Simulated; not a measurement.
# Angle-resolved view of trilayer T-MoS2, part 2 of 3

How far below the vacuum do the levels of trilayer T-MoS2 lie, and where along the normal do they sit?

DFT, LDA, plane-wave PAW, default files, scalar-relativistic.

So far. Step 2 (The crystal that the slab is cut from): At the Fermi level the DOS is 1.10 states/eV a cell, and on the broadened curves S 3p holds 50 % of the total there.

## (4) Bands by layer

This is the main run. States are solved along the surface zone's path and weighed by where they lie along the normal, since photoemission sees the top layers.

File input.yaml:

```yaml
crystal:
  lattice:
    - [3.1709999998, 0.0, 0.0]
    - [-1.5854999999, 2.7461665552, 0.0]
    - [0.0, 0.0, 30.2874916668]
  atoms:
    - { symbol: S, position: [0.6666666667, 0.3333333333, 0.735564124] }
    - { symbol: Mo, position: [0.0, 0.0, 0.68442356] }
    - { symbol: S, position: [0.3333333333, 0.6666666667, 0.63314779] }
    - { symbol: S, position: [0.0, 0.0, 0.5511813047] }
    - { symbol: Mo, position: [0.3333333333, 0.6666666667, 0.5] }
    - { symbol: S, position: [0.6666666667, 0.3333333333, 0.4488186953] }
    - { symbol: S, position: [0.3333333333, 0.6666666667, 0.36685221] }
    - { symbol: Mo, position: [0.6666666667, 0.3333333333, 0.31557644] }
    - { symbol: S, position: [0.0, 0.0, 0.264435876] }
kpoints:
  mp_grid: { grid: [12, 12, 1] }
scf:
  occupations: { method: fermi_dirac, width: 0.02 }
  n_extra_bands: 10
hamiltonian:
  xc: lda
  pseudopotentials: { kind: paw }
output:
  forces: true
  write_potential: true
  volumetric_format: []
  efg: { contact_densities: true }
  dos:
    projected: true
    de: 0.05
    e_range: [-30, 12]
    method: { smearing: { sigma: 0.12, scheme: gaussian } }
  eigenstates:
    kpoints:
      - [0.33333333, 0.33333333, 0.0]
      - [0.31666667, 0.31666667, 0.0]
      - [0.3, 0.3, 0.0]
      - [0.28333333, 0.28333333, 0.0]
      - [0.26666667, 0.26666667, 0.0]
      - [0.25, 0.25, 0.0]
      # [... 40 more points ...]
      - [0.36666667, 0.26666667, 0.0]
      - [0.35, 0.3, 0.0]
    e_range: [-8.0, 6.0]
    unfold:
      supercell_matrix: [[1, 0, 0], [0, 1, 0], [0, 0, 1]]
      layers:
        axis: 3
        edges: [0.132368, 0.341214, 0.423221, 0.576779, 0.658785, 0.867631]
```

On the command line:

```bash
$ dft run input.yaml --threads 4 --pin off --max-ram 8192MiB --backend cpu --events-out ev --progress --plain --runs-dir out
```

Numbers of over 12 decimals in the logs are rounded to 6 here.

Log:

```text
[...]
Crystal: 9 atoms, lattice volume = 263.746 Å³
Basis set: ecut = 420 eV, 5141 PW (Γ)
Bands: 49, of which v1, the nominal top of the filled ones, is band 39 counted from 1 (38 counted from 0)
Symmetry: 12 space group operations
[...]
k-points: 19 of 144
[...]
SCF iter   1: F=—  HF=-19751.983412 eV  |F-HF|=—  |Δ(HF+E_count)|=         —  Δρ=5.50e-3  dr2=1.39e-1  ethr=1.77e-3  ⟨swp⟩=9.9  Hψ=4799  notcnv=0
[...]
SCF iter   7: F=-19751.972039 eV  HF=-19751.972039 eV  |F-HF|=5.45e-9  |Δ(HF+E_count)|=   3.18e-8  Δρ=1.57e-6  dr2=1.06e-8  ethr=1.28e-10  ⟨swp⟩=17.6  Hψ=7931  notcnv=0
SCF 1 converged in 7 iterations: F = -19751.972039 eV  dr2 = 1.06e-8
[...]
SCF converged after 7 iterations
Free energy (F): -19751.972039 eV
[...]
Internal energy: -19751.967439 eV  (E = F + TS)
E sigma→0 (E₀):  -19751.969739 eV
Entropy (-TS):   -0.004600 eV (-0.511 meV/atom)
Fermi energy:    4.506558 eV
[...]
--- Forces (eV/Å), atoms counted from 1 ---
  atom   1  S     -0.00000000    -0.00000000     0.12482887
  atom   2  Mo     0.00000000    -0.00000000     0.11018135
  atom   3  S      0.00000000    -0.00000000     0.03130327
  atom   4  S     -0.00000000     0.00000000    -0.00678402
  atom   5  Mo     0.00000000     0.00000000     0.00000000
  atom   6  S      0.00000000    -0.00000000     0.00678402
  atom   7  S     -0.00000000     0.00000000    -0.03130327
  atom   8  Mo     0.00000000     0.00000000    -0.11018135
  atom   9  S     -0.00000000     0.00000000    -0.12482887
  max |Σ_I F_I| component: 2.78e-17 eV/Å
[...]
atom   1  S  V_zz =    -6.373060   η = 0.0000   by run symmetry: allowed
            electrostatic potential = -1630.018685 V   contact ρ = 19608.034721 e/Å³
  atom   2  Mo V_zz =   -10.810976   η = 0.0000   by run symmetry: allowed
            electrostatic potential = -6344.521562 V   contact ρ = 592712.596577 e/Å³
  atom   3  S  V_zz =    -3.361474   η = 0.0000   by run symmetry: allowed
            electrostatic potential = -1629.928103 V   contact ρ = 19608.867446 e/Å³
  atom   4  S  V_zz =    -3.539664   η = 0.0000   by run symmetry: allowed
            electrostatic potential = -1629.958220 V   contact ρ = 19608.645506 e/Å³
  atom   5  Mo V_zz =   -10.557822   η = 0.0000   by run symmetry: allowed
            electrostatic potential = -6344.567254 V   contact ρ = 592712.020699 e/Å³
  atom   6  S  V_zz =    -3.539664   η = 0.0000   by run symmetry: allowed
            electrostatic potential = -1629.958220 V   contact ρ = 19608.645506 e/Å³
  atom   7  S  V_zz =    -3.361474   η = 0.0000   by run symmetry: allowed
            electrostatic potential = -1629.928103 V   contact ρ = 19608.867446 e/Å³
  atom   8  Mo V_zz =   -10.810976   η = 0.0000   by run symmetry: allowed
            electrostatic potential = -6344.521562 V   contact ρ = 592712.596577 e/Å³
  atom   9  S  V_zz =    -6.373060   η = 0.0000   by run symmetry: allowed
            electrostatic potential = -1630.018685 V   contact ρ = 19608.034721 e/Å³
--- Band table (eV; the first three rows and the last of 19) ---
  k-point 0: bands = [... 35 lower, 3.5856, 3.5856, 4.1243, 4.1243, 4.2752, 4.2752, 4.3739, 4.3946, ... 6 higher]
  k-point 1: bands = [... 35 lower, 3.2131, 3.4546, 3.9313, 3.9947, 4.5417, 4.5569, 4.6678, 4.7865, ... 6 higher]
  k-point 2: bands = [... 35 lower, 2.9624, 3.3535, 3.5449, 3.7094, 4.7588, 4.9704, 5.0950, 5.1127, ... 6 higher]
  k-point 18: bands = [... 35 lower, 1.5296, 4.6797, 4.6797, 5.0510, 5.1024, 5.2866, 5.2866, 5.3253, ... 6 higher]
```

Elapsed: 18 s, on 4 threads of Arm Neoverse V1, shared host; peak memory 0.81 GiB.

Numbers from this step:

| Quantity | Value |
| --- | --- |
| free energy | -19751.9720 eV |
| energy at zero smearing | -19751.9697 eV |
| DOS at the Fermi level | 3.688 states/eV/cell |

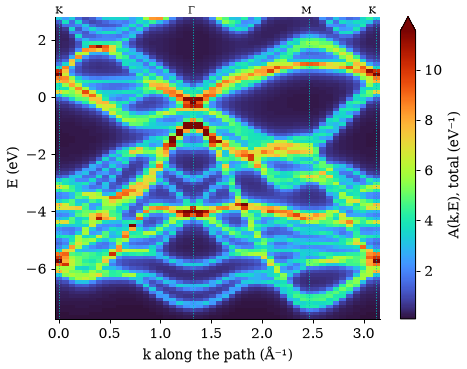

A(k,E), total over k along the path and E. Zero: Fermi level.

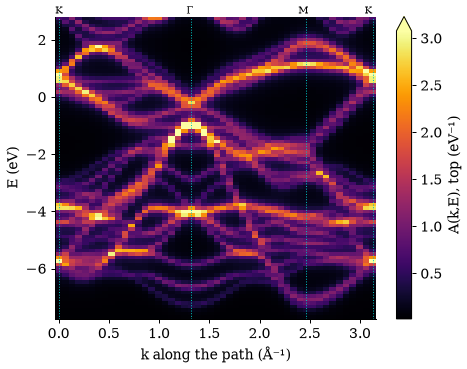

A(k,E), top over k along the path and E. Zero: Fermi level.

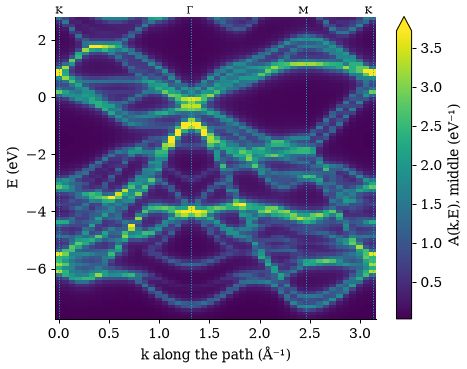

A(k,E), middle over k along the path and E. Zero: Fermi level.

Peaks of A(k,E) at the labelled points: for each region the eleven nearest the zero at most, each over 6 % of that point's highest, and the highest may be left out; weight and spread sum the levels within three half widths or 0.3 eV, so near peaks share levels. Peaks of the spectral function, the first 40 of 75 rows:

```
point  weight on  E (eV)  A (1/eV)  weight near the peak  rms spread of levels (eV)
    K      total   -5.52     9.533                     6                      0.099
    K      total   -4.84     3.998                     1                          0
    K      total    -4.4      7.02                     2                          0
    K      total   -3.82     8.677                     3                      0.044
    K      total   -3.18     7.346                     3                      0.096
    K      total      -3     4.762                     3                      0.096
    K      total    0.18      7.16                     2                          0
    K      total     0.6     8.867                     7                      0.117
    K      total    0.82     15.32                     7                      0.117
    K        top   -5.72     4.418                  1.55                      0.071
    K        top   -4.84     0.528                 0.107                          0
    K        top    -4.4     1.745                 0.496                          0
    K        top   -3.84     3.538                 1.167                      0.034
    K        top   -3.18     0.898                 0.339                      0.097
    K        top    0.18     1.442                 0.368                          0
    K        top    0.58     3.232                 2.101                       0.12
    K        top    0.78     4.086                 2.101                       0.12
    K     middle   -6.08     3.372                 1.633                      0.122
    K     middle   -5.84     3.286                 1.884                      0.147
    K     middle    -5.5     3.731                  1.28                      0.082
    K     middle   -4.84      1.48                 0.385                          0
    K     middle    -4.4     2.404                 0.707                          0
    K     middle   -3.74     0.756                 0.177                      0.004
    K     middle   -3.18     2.938                 1.343                        0.1
    K     middle      -3     2.286                 1.343                        0.1
    K     middle    0.18     2.885                 0.859                          0
    K     middle    0.84     5.986                 1.987                      0.047
    Γ      total   -7.28     3.305                     1                          0
    Γ      total   -6.64      3.36                     1                          0
    Γ      total   -5.86     3.327                     1                          0
    Γ      total   -4.02     19.62                     7                      0.047
    Γ      total   -2.86     3.485                     1                          0
    Γ      total   -1.72     3.726                     1                          0
    Γ      total   -0.96     20.32                     7                      0.045
    Γ      total   -0.14     14.05                     7                      0.109
    Γ      total    0.22     4.581                     1                          0
    Γ        top   -7.28     0.496                 0.144                          0
    Γ        top   -6.64     1.098                 0.333                          0
    Γ        top   -5.86      0.86                 0.258                          0
    Γ        top   -4.02     5.128                 1.776                      0.043
```

The DOS has structure finer than the step of the table below, so its rows give means over 1 eV, whole bins alone (the curve runs from -17.1 to 2.52 eV). Peaks (eV: height): total -13.2: 10.3, -5.5: 9.10, -4.0: 11.6, -2.5: 8.36; S 3p -5.5: 5.90, -4.2: 6.01, -2.8: 5.29, -2.5: 5.97; Mo 4d -4.0: 5.07, -1.0: 3.49, 1.0: 5.93, 1.7: 6.33; S 3s -13.2: 8.04; Mo 5p* -5.5: 0.195, -4.3: 0.177, -2.5: 0.201, 0.6: 0.156.

* holds the states left over by the projection beside any projected weight of its own. The DOS by E, zero at the Fermi level; means over each step; values in states/eV/cell:

```
E (eV)    total     S 3p    Mo 4d    S 3s   Mo 5p*    Mo 5s
   -16   6.6e-4        0        0  3.6e-4   5.0e-7   3.0e-4
   -15    0.783   0.0208  0.00707   0.466  0.00367    0.285
   -14     3.20    0.132    0.250    2.35   0.0285    0.443
   -13     7.72    0.209    0.973    6.22   0.0719    0.231
   -12    0.295  0.00790   0.0113   0.268  0.00404  0.00234
   -11        0        0        0       0        0        0
   -10        0        0        0       0        0        0
    -9        0        0        0       0        0        0
    -8  0.00340  0.00215   9.4e-4  1.8e-5   2.3e-5   2.7e-4
    -7     2.08     1.31    0.585  0.0405   0.0198    0.124
    -6     6.47     4.30     1.78   0.130   0.0967    0.164
    -5     6.63     4.01     2.16   0.224    0.128    0.109
    -4     9.11     4.94     3.56   0.361    0.155   0.0849
    -3     6.41     4.37     1.52   0.307    0.162   0.0586
    -2     5.45     3.63     1.55   0.127    0.123   0.0207
    -1     4.48     1.82     2.49  0.0621   0.0973   0.0161
     0     3.91     1.77     1.99  0.0348   0.0818   0.0210
     1     6.63     1.92     4.49  0.0428   0.0989   0.0749
     2     4.33     1.09     2.88  0.0628    0.196   0.0962
```

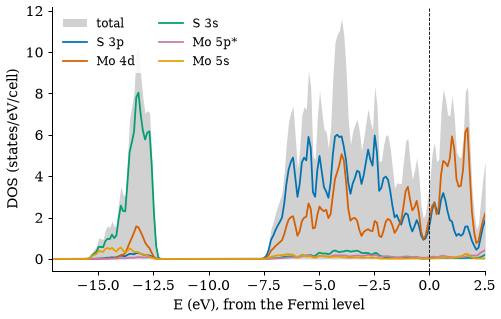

DOS against E.

This run's widths, added to any smearing of the DOS itself: Gaussian 0.45 eV, Lorentzian 0.2 eV plus 0.03 an eV of depth. Table of intensity by binding energy, zero at the Fermi level; values in % of the maximum within 13 eV:

```
binding energy (eV)  21.2 eV  150 eV  900 eV  1486.7 eV  9251.7 eV
                0.0     19.4    14.4    18.5       13.3       2.28
                2.5     62.2    78.6    56.9       40.4       10.3
                5.0     68.8    74.3    65.0       46.9       11.9
                7.5     7.87    8.69    8.03       5.94       2.09
               10.0    0.815    2.45    2.71       2.51       2.13
               12.5        -    49.8    60.0       60.3       60.9
               15.0        -    11.3    14.7       15.2       17.4
```

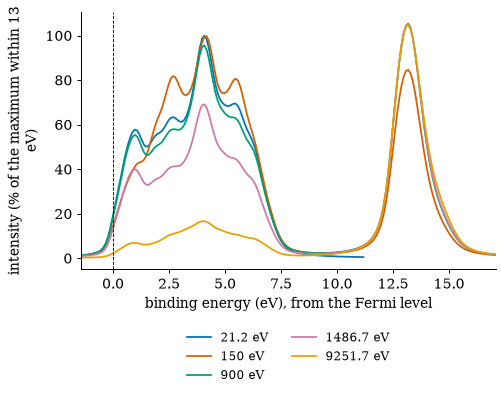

Intensity against binding energy.

Maxima picked by a test of local sharpness, so broad peaks and shoulders can be missing; peaks within 0.45 eV of a curve's cut are left out. Valence peaks, by row:

```
photon energy (eV)  binding energy (eV)  height (% of the maximum within 13 eV)  main shell  its share (%)
              21.2                 5.45                                   69.53        S 3p          51.56
              21.2                 4.05                                     100       Mo 4d          58.85
              21.2                 2.65                                    63.4        S 3p          59.24
              21.2                    1                                   57.88       Mo 4d          72.49
               150                13.15                                   84.72        S 3s          92.24
               150                  5.5                                   80.69        S 3p          85.03
               150                 4.15                                     100        S 3p          78.71
               150                  2.7                                   81.92        S 3p          86.58
               900                13.15                                   105.5        S 3s          85.63
               900                 4.05                                   95.76       Mo 4d          62.07
               900                    1                                   55.38       Mo 4d          76.62
              1487                13.15                                   105.3        S 3s          89.09
              1487                 4.05                                   69.28       Mo 4d          63.04
              1487                 0.95                                   39.99       Mo 4d          78.47
              9252                13.15                                   104.9        S 3s          95.85
              9252                 4.05                                   16.67        S 3s          44.25
              9252                 0.95                                   6.942       Mo 4d          58.92
```

The planar mean, electrostatic potential oscillates, so the rows of the table below give means over windows of 1.82 Å about each position, cut where the curve ends. Its maxima inside the range that stand out by 2 % of the span (Å: eV): 8.7: -7.04, 10.5: -7.08, 12.3: 3.31, 14.3: -7.12, 16.0: -7.12, 17.9: 3.31, 19.8: -7.08, 21.6: -7.04. Its minima: 8.1: -8.64, 9.5: -19.5, 10.9: -8.65, 13.7: -8.63, 15.1: -19.4, 16.5: -8.63, 19.4: -8.65, 20.8: -19.5, 22.2: -8.64.

From the Fermi level. The planar mean, electrostatic potential by z; means over each step:

```
z (Å)  planar mean, electrostatic potential (eV)
 0.91                                       5.38
 2.73                                       5.38
 4.55                                       5.38
 6.37                                       4.44
 8.19                                      -7.34
10.01                                      -12.9
11.83                                      -1.93
13.65                                      -6.50
15.47                                      -13.2
17.29                                      -2.63
19.11                                      -5.74
20.93                                      -13.3
22.75                                      -3.09
24.57                                       5.26
26.39                                       5.38
28.21                                       5.38
30.03                                       5.38
```

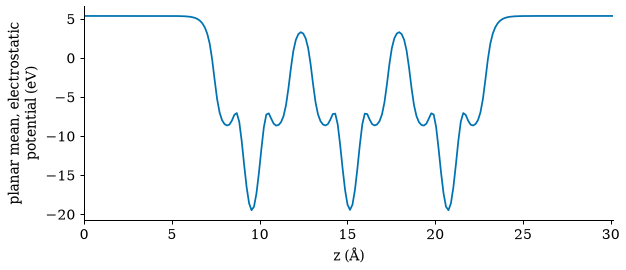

Planar mean, electrostatic potential against z.

The intensity has structure finer than the step of the table below, so its rows give means over 2 eV, whole bins alone (the curve runs from -17.1 to 1.43 eV). Peaks (eV: height): S K-beta -4.1: 100.0; S K-beta, E along x -4.1: 104; S K-beta, E along y -4.1: 104; S K-beta, E along z -2.8: 121; S L2,3 -13.2: 99.8.

Shapes are the site's partial DOS without matrix elements, which overweights lines from ligand s bands. Intensity against emission energy less the core level's binding energy, zero at the Fermi level; means over each step; values in % of the unpolarised maximum:

```
emission energy less the core level's binding energy (eV)  S K-beta  S K-beta, E along x  S K-beta, E along y  S K-beta, E along z  S L2,3  Mo L-beta2
                                                      -16     0.788                0.766                0.766                0.829    3.61        4.18
                                                      -14      2.95                 2.79                 2.79                 3.28    51.1        13.5
                                                      -12      2.37                 2.08                 2.08                 2.95    30.1        12.2
                                                      -10      2.61                 2.60                 2.60                 2.64    1.44        8.69
                                                       -8      12.3                 12.6                 12.6                 11.5   0.663        21.0
                                                       -6      72.5                 74.2                 74.2                 69.2    2.69        64.2
                                                       -4      92.4                 90.7                 90.7                 95.7    6.25        93.6
                                                       -2      72.4                 65.0                 65.0                 87.0    2.90        75.0
                                                        0      20.5                 18.5                 18.5                 23.4   0.567        45.2
```

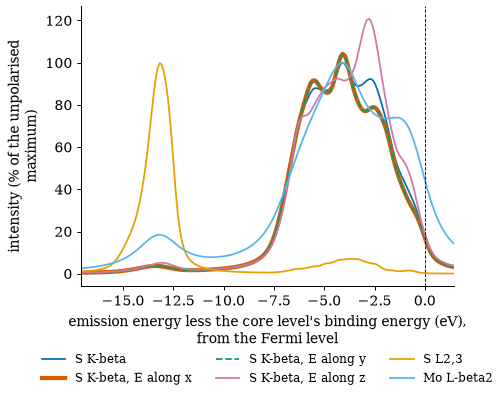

Intensity, plotted against emission energy less the core level's binding energy.

(Continued in part 3 of 3.)

[Logs are printed without paths, hosts, clocks, repeated set-up lines and the standing remarks that a program may print on its own settings, such as how far it seeks lower states.]

[Hosts, paths, dates, database ids (printed as entryN), source tags and the programs' standing remarks are cut or masked in the printed files.]

[Maps of the electrostatic potential energy from the program leave out the sawtooth potential of an applied field or a dipole correction, so their vacuum need not be flat; work functions include it.]
